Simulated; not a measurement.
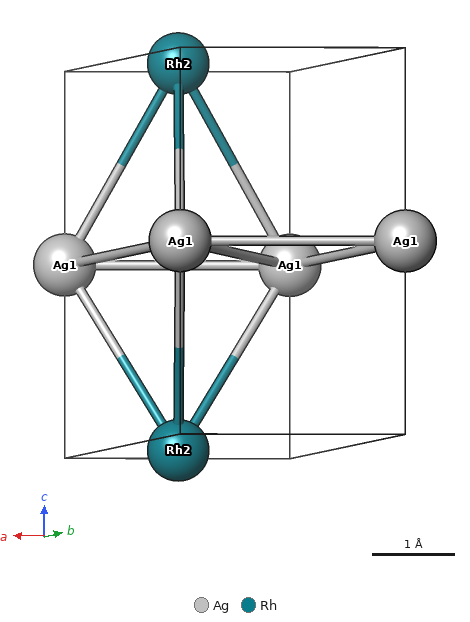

The input geometry (ball-and-stick view of the cell of the calculation, seen at an oblique angle; atoms are numbered from 1 in the order of the input). Near neighbours in the crystal (not all of them lie inside the picture): Ag has 6 Ag at 2.78 Å and 6 Rh at 2.89 Å; Rh has 6 Ag at 2.89 Å and 6 Rh at 2.78 Å.

**Single-point calculation, with input and output: AgRh**

AgRh (P-6m2, 2 atoms in the cell), computed with DFT, LDA, PAW with the program's default frozen-core files, scalar-relativistic.

The structure derives from a Materials Project entry. It belongs to a series of runs on one base structure; here: spiral at 0.833 of the way from GAMMA to K, PAW files. Figures and captions count atoms from 1; the log counts them from 0 in places.

### The input
```yaml
crystal:
  lattice:
    - [2.7775881998, 0.0, 0.0]
    - [-1.3887940999, 2.4054619423, 0.0]
    - [0.0, 0.0, 4.808602]
  atoms:
    - { symbol: Ag, position: [0.0, 0.0, 0.5] }
    - { symbol: Rh, position: [0.6666666667, 0.3333333333, 0.0], spin: 0.3, spin_axis: [1.0, 0.0, 0.0] }
magnetization:
  noncollinear: true
  spin_spiral: { q: [0.2777777778, 0.2777777778, 0.0] }
kpoints:
  mp_grid: { grid: [18, 18, 6], shift: [0.5, 0.5, 0.0] }
scf:
  occupations: { method: fermi_dirac, width: 0.05 }
  lower_state_search: "off"
hamiltonian:
  xc: lda
  pseudopotentials: { kind: paw }
output:
  eigenvalues: false
```

Command:
```bash
dft run input.yaml --threads 2 --pin off --max-ram 5120MiB --backend cpu --events-out ev --progress --plain --runs-dir out
```

### Log
```
settings of this run that can trade accuracy for cost: output.eigenvalues: false. Do not mix this run's numbers with those of runs without the same settings; the input reference describes each key
Engine: dft, aarch64-unknown-linux-gnu
Pseudopotentials: kind: paw
Pseudopotential: Ag, paw, valence charge 19, recommended cutoff 420 eV (normal), Ag.paw
Pseudopotential: Rh, paw, valence charge 17, recommended cutoff 420 eV (normal), Rh.paw
Functional definition: SPW92
  exchange = slater_x
  correlation = pw_c
Crystal: 2 atoms, lattice volume = 32.128 Å³
Basis set: ecut = 420 eV, 641 PW (Γ)
Bands: 44, of which v1, the nominal top of the filled ones, is band 36 counted from 1 (35 counted from 0)
Symmetry: 2 space group operations
k-points: 648 of 1944
Spin spiral: q = (0.2777777778, 0.2777777778, 0) of the reciprocal vectors; moments are told in the frame that turns with it, a site's in that at the site
Non-local potential: Ag, projectors of the file, l = 0: 3, l = 1: 2, l = 2: 2, l = 3: 1
Non-local potential: Rh, projectors of the file, l = 0: 3, l = 1: 2, l = 2: 2, l = 3: 1
PAW form: soft (Blöchl's): semilocal exchange-correlation on the pseudo side does not see the compensation charge
PAW frozen core: Ag, regenerated for the run's functional, and the local potential with it (the file was generated under x = pbe(κ = 0.804, μ = 0.2195149727645171), c = pbe(β = 0.06672455060314922))
PAW frozen core: Rh, regenerated for the run's functional, and the local potential with it (the file was generated under x = pbe(κ = 0.804, μ = 0.2195149727645171), c = pbe(β = 0.06672455060314922))
PAW one-centre angular grid: Ag, 590 points (default); XC on 64 Gauss nodes
PAW one-centre angular grid: Rh, 590 points (default); XC on 64 Gauss nodes
Initial density: superposition of atomic densities (chi_scale 0.1, normalization cell)
Starting moments: Σ|m| = 0.3 μB on 1 of 2 sites
Initial wavefunctions: pseudopotential atomic-orbital guess
Functional: x = slater, c = lda
SCF iter   1: F=—  HF=-13737.106788 eV  |F-HF|=—  |Δ(HF+E_count)|=         —  Δρ=1.05e-1  dr2=3.83e0  dr2_m=1.93e-2  ethr=3.10e-3  |M|=1.23e-1 ∫|m|=1.52e-1 μB  |m|>n=0.0e0 m-floor=0.0e0 τ_xc=3.4e-19  β_m=0.30  ⟨swp⟩=5.3  Hψ=107556  notcnv=0  defer=19
preconditioner: auto → Kerker (q_TF=auto, 2.781 Å⁻¹)  [metal: Δε(μ)=0.001 eV  Ē_g=8.376 eV  σ=0.050 eV  W_gap=0.00  n_scr=10 (ndim 8)  ℏωp=29.3 eV  f_vac=0.000  D(μ)=4.24/eV (n_scr^D=66)]
spin=Noncollinear: Kerker preconditioning applied to the charge; magnetization (m_x, m_y, m_z) channels mix plain (no charge-response kernel on spin).
SCF iter   2: F=—  HF=-13736.456206 eV  |F-HF|=—  |Δ(HF+E_count)|=   6.51e-1  Δρ=5.82e-2  dr2=1.22e0  dr2_m=1.19e-2  ethr=3.10e-3  |M|=1.09e-1 ∫|m|=1.34e-1 μB  |m|>n=0.0e0 m-floor=0.0e0 τ_xc=2.3e-19  β_m=0.30  ⟨swp⟩=2.1  Hψ=47542  notcnv=0  defer=1126
SCF iter   3: F=—  HF=-13736.126101 eV  |F-HF|=—  |Δ(HF+E_count)|=   3.30e-1  Δρ=2.02e-2  dr2=1.33e-1  dr2_m=7.71e-3  ethr=3.10e-3  |M|=9.38e-2 ∫|m|=1.15e-1 μB  |m|>n=0.0e0 m-floor=0.0e0 τ_xc=1.6e-19  β_m=0.30  ⟨swp⟩=2.0  Hψ=44037  notcnv=0  defer=1126
SCF iter   4: F=—  HF=-13736.106375 eV  |F-HF|=—  |Δ(HF+E_count)|=   1.97e-2  Δρ=1.40e-2  dr2=7.03e-2  dr2_m=5.19e-3  ethr=3.70e-4  |M|=8.16e-2 ∫|m|=1.01e-1 μB  |m|>n=0.0e0 m-floor=0.0e0 τ_xc=1.1e-19  β_m=0.30  ⟨swp⟩=1.7  Hψ=34434  notcnv=0  defer=1141
SCF iter   5: F=—  HF=-13736.093638 eV  |F-HF|=—  |Δ(HF+E_count)|=   1.27e-2  Δρ=6.46e-3  dr2=5.28e-3  dr2_m=3.46e-3  ethr=1.95e-4  |M|=7.21e-2 ∫|m|=8.92e-2 μB  |m|>n=0.0e0 m-floor=0.0e0 τ_xc=7.9e-20  β_m=0.30  ⟨swp⟩=2.1  Hψ=52166  notcnv=0  defer=1184
SCF iter   6: F=—  HF=-13736.092844 eV  |F-HF|=—  |Δ(HF+E_count)|=   7.94e-4  Δρ=5.43e-3  dr2=1.96e-3  dr2_m=2.45e-3  ethr=1.47e-5  |M|=6.27e-2 ∫|m|=7.77e-2 μB  |m|>n=0.0e0 m-floor=0.0e0 τ_xc=5.7e-20  β_m=0.30  ⟨swp⟩=1.0  Hψ=28329  notcnv=0  defer=1171
SCF iter   7: F=—  HF=-13736.092443 eV  |F-HF|=—  |Δ(HF+E_count)|=   4.00e-4  Δρ=4.62e-3  dr2=2.35e-4  dr2_m=1.77e-3  ethr=5.46e-6  |M|=5.43e-2 ∫|m|=6.75e-2 μB  |m|>n=0.0e0 m-floor=0.0e0 τ_xc=4.4e-20  β_m=0.30  ⟨swp⟩=2.7  Hψ=51251  notcnv=0  defer=1171
SCF iter   8: F=—  HF=-13736.092704 eV  |F-HF|=—  |Δ(HF+E_count)|=   2.60e-4  Δρ=3.92e-3  dr2=1.04e-4  dr2_m=1.28e-3  ethr=6.54e-7  |M|=4.73e-2 ∫|m|=5.89e-2 μB  |m|>n=0.0e0 m-floor=0.0e0 τ_xc=3.3e-20  β_m=0.30  ⟨swp⟩=2.1  Hψ=43109  notcnv=0  defer=1148
SCF iter   9: F=—  HF=-13736.092867 eV  |F-HF|=—  |Δ(HF+E_count)|=   1.63e-4  Δρ=3.35e-3  dr2=2.87e-5  dr2_m=9.28e-4  ethr=2.90e-7  |M|=4.12e-2 ∫|m|=5.14e-2 μB  |m|>n=0.0e0 m-floor=0.0e0 τ_xc=2.4e-20  β_m=0.30  ⟨swp⟩=1.3  Hψ=28500  notcnv=0  defer=1148
Mixer restart at iter 9: flushing history
spin-set hold released at iteration 9 (site moments contracting): the magnetisation degrees of freedom join the quasi-Newton model from the next iteration; the mixer history was flushed
SCF iter  10: F=—  HF=-13736.092995 eV  |F-HF|=—  |Δ(HF+E_count)|=   1.27e-4  Δρ=2.87e-3  dr2=9.52e-6  dr2_m=6.82e-4  ethr=7.97e-8  |M|=3.59e-2 ∫|m|=4.48e-2 μB  |m|>n=0.0e0 m-floor=0.0e0 τ_xc=1.8e-20  β_m=0.39  ⟨swp⟩=2.0  Hψ=31406  notcnv=0  defer=1148
SCF iter  11: F=—  HF=-13736.093308 eV  |F-HF|=—  |Δ(HF+E_count)|=   3.14e-4  Δρ=1.33e-3  dr2=7.81e-6  dr2_m=1.46e-4  ethr=2.64e-8  |M|=1.75e-2 ∫|m|=2.19e-2 μB  |m|>n=0.0e0 m-floor=0.0e0 τ_xc=4.1e-21  β_m=0.63  ⟨swp⟩=2.6  Hψ=51217  notcnv=0  defer=1148
SCF iter  12: F=—  HF=-13736.093402 eV  |F-HF|=—  |Δ(HF+E_count)|=   9.34e-5  Δρ=1.72e-4  dr2=8.95e-7  dr2_m=2.43e-6  ethr=2.17e-8  |M|=1.93e-3 ∫|m|=2.49e-3 μB  |m|>n=0.0e0 m-floor=0.0e0 τ_xc=7.7e-23  β_m=0.82  ⟨swp⟩=2.5  Hψ=51152  notcnv=0  defer=1148
SCF iter  13: F=—  HF=-13736.093403 eV  |F-HF|=—  |Δ(HF+E_count)|=   1.67e-6  Δρ=4.16e-5  dr2=2.12e-7  dr2_m=1.38e-7  ethr=2.49e-9  |M|=4.15e-4 ∫|m|=5.26e-4 μB  |m|>n=0.0e0 m-floor=0.0e0 τ_xc=3.2e-24  β_m=0.89  ⟨swp⟩=2.0  Hψ=49867  notcnv=0  defer=1150
iter 14 did not close the SCF: its close was put off for a magnetic moment that had not settled (scf_convergence_deferred on its scf_iter line)
SCF iter  14: F=-13736.093403 eV  HF=-13736.093403 eV  |F-HF|=8.97e-10  |Δ(HF+E_count)|=   5.30e-8  Δρ=4.65e-6  dr2=2.97e-9  dr2_m=2.13e-9  ethr=2.78e-10  |M|=3.07e-5 ∫|m|=4.25e-5 μB  |m|>n=0.0e0 m-floor=0.0e0 τ_xc=7.7e-27  β_m=0.95  ⟨swp⟩=2.1  Hψ=54696  notcnv=0
iter 15 did not close the SCF: its close was put off for a magnetic moment that had not settled (scf_convergence_deferred on its scf_iter line)
SCF iter  15: F=-13736.093403 eV  HF=-13736.093403 eV  |F-HF|=1.98e-10  |Δ(HF+E_count)|=  8.20e-10  Δρ=7.76e-7  dr2=2.97e-10  dr2_m=6.33e-11  ethr=8.26e-12  |M|=7.74e-6 ∫|m|=1.05e-5 μB  |m|>n=0.0e0 m-floor=0.0e0 τ_xc=3.9e-28  β_m=0.97  ⟨swp⟩=1.0  Hψ=75588  notcnv=0
SCF iter  16: F=-13736.093403 eV  HF=-13736.093403 eV  |F-HF|=8.91e-11  |Δ(HF+E_count)|=  5.46e-12  Δρ=3.48e-7  dr2=9.84e-11  dr2_m=1.46e-12  ethr=1.00e-12  |M|=1.69e-6 ∫|m|=2.24e-6 μB  |m|>n=0.0e0 m-floor=0.0e0 τ_xc=1.5e-29  ⟨swp⟩=1.0  Hψ=65221  notcnv=0
WARN: the starting moments were not kept: the SCF closed with an absolute magnetisation of 2.2e-6 μB, where they sum to 0.3 μB in size (1 site). That is at most 0.1 of that sum. Measured as dr2_m measures the in/out step, that magnetisation stands 2.4e-12 eV from none, at or under the dr2_threshold of 1.0e-7 eV: it is no larger than a step whose dr2_m would equal this threshold. The system may hold no moment; this SCF shows only that its start led to no more than that. To try another start: raise the starting moments (crystal.atoms[].spin, magnetization.per_species, magnetization.initial_magnetization, or on a non-collinear deck that types none of these the spinor_matrix: blocks that start its atoms; where the total moment is fixed, keep their sum and leave initial_magnetization as it is; typed ones take the place of any that the run laid by itself, positive ones on a crystal's lanthanoids without a Hubbard term where scf.initial_density.shell_occupations: [] is typed) or, if the notice of its spin-set hold's release reads "site moments contracting" or "site moments show no strong build", lengthen the hold (scf.mixing.spin_hold: { on: { confirm: 4 } }). Each may lead to a state that holds a moment. A second SCF, from the converged charge density, with the starting moments and any scf.initial_density.shell_occupations laid on it anew, would have followed, and was not run: the deck does not ask for one (magnetization.retry_lost_moments is false, the default). To let it run, set magnetization.retry_lost_moments: true and run the deck again, where that key's refused combinations let it; where memory then withholds it, that run's warning says so.
SCF 1 converged in 16 iterations: F = -13736.093403 eV  dr2 = 9.84e-11
  greatest PAW one-centre occupation: 1.002 electrons in one spin orbital (limit 2), on the Ag atom at site 0 (counted from 0), in its partial waves of l = 0
```

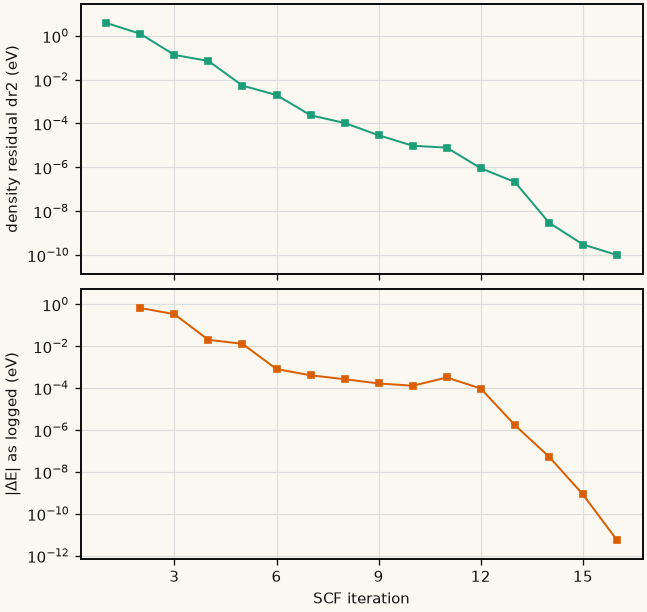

Convergence of the self-consistent field: density residual dr2 and size of the energy change against the SCF iteration. The residual falls at every step.

```
SCF converged after 16 iterations
Magnetization: |M| = 0.0000 μB,  M = (-0.0000, +0.0000, +0.0000) μB
Absolute magnetization: 0.0000 μB (∫|m|, with the PAW one-centre terms)
  site 0: m = (-0.0000, +0.0000, +0.0000) μB, |m| = 0.0000 μB  (R = 1.15 Å)
  site 1: m = (-0.0000, +0.0000, +0.0000) μB, |m| = 0.0000 μB  (R = 1.15 Å)
Free energy (F): -13736.093403 eV
Harris-Foulkes:  -13736.093403 eV  (|F-HF|=8.91e-11)
Internal energy: -13736.065995 eV  (E = F + TS)
E sigma→0 (E₀):  -13736.079699 eV
Entropy (-TS):   -0.027408 eV (-13.704 meV/atom)
Fermi energy:    17.744666 eV
--- Per-component energies (eV) ---
  E_band       = -365.340059
  E_kinetic    = 1098.442712
  E_local      = -3893.975626  (includes V_loc(G=0)·N_el)
  E_nonlocal   = 448.525703
  E_hartree    = 1590.093798
  E_xc         = -402.768757
  E_vxc        = -510.761273  (∫ρ·V_xc dr)
  E_paw        = -7234.497033  (= ΣΔE_a)
  E_vpaw       = -687.760120  (= ΣTr[D̂ρ^β])
  E_aug_tail   = 0.001058  (compensation charges beyond the density's cutoff)
  E_ewald      = -5343.235140
  E_core_change = 1.347290  (= ΣΔE_core)
  E_smearing   = -0.027408  (= −TS)
  E_closure    = -0.000000  (closes the sum)
  Σ components = -13736.093403   (vs F -13736.093403, Δ=0.00e0)
settings of this run that can trade accuracy for cost: output.eigenvalues: false. Do not mix this run's numbers with those of runs without the same settings; the input reference describes each key
```

### Key numbers

```csv
quantity,value
outcome,converged
space group (tolerance 0.01 Å),P-6m2 (187)
electrons treated,36
free energy,−13736.0934 eV
Fermi energy,17.745 eV
net moment of the cell,0.00 μB
integrated absolute moment,0.00 μB
hardware,"2 threads of Arm Neoverse V2, 24 GiB of memory available, shared host"
wall time,2.7 min (CPU time 5.3 min)
peak memory,1.6 GiB
```

### Notes

Warnings of the run: some starting moments were not kept.
